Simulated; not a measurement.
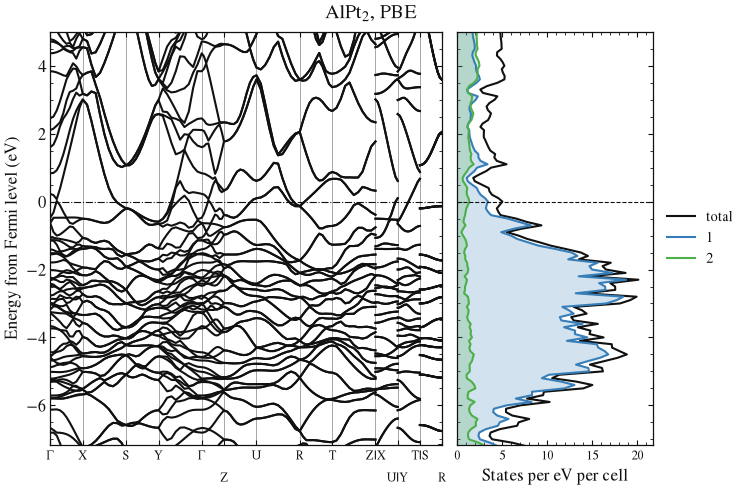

Band structure and density of states. Energies are counted from the Fermi level. The partial curves are projected on Löwdin-orthogonalised atomic shells.

Structure: AlPt₂, space group Pnma, 12 atoms in the cell.

Computed with an electronic-structure code: DFT PBE, scalar-relativistic, plane waves, PAW, no spin polarisation, 8×10×6 k mesh, 420 eV cutoff.

The numbered curves are projections. Which is which? The candidates: Al, Pt.

Answer. 1 is Pt; 2 is Al.

Does this material conduct, going by its bands?

Answer. A metal: 4 bands cross the Fermi level along this path.

Spin-orbit coupling is left out, which matters for Pt.

Time and hardware: the PBE single point behind this (12 atoms in its input) needed 6.3 min on one thread of Arm Neoverse V2, with a peak memory of 2.4 GiB. The host was shared with other jobs. The program was a development build.
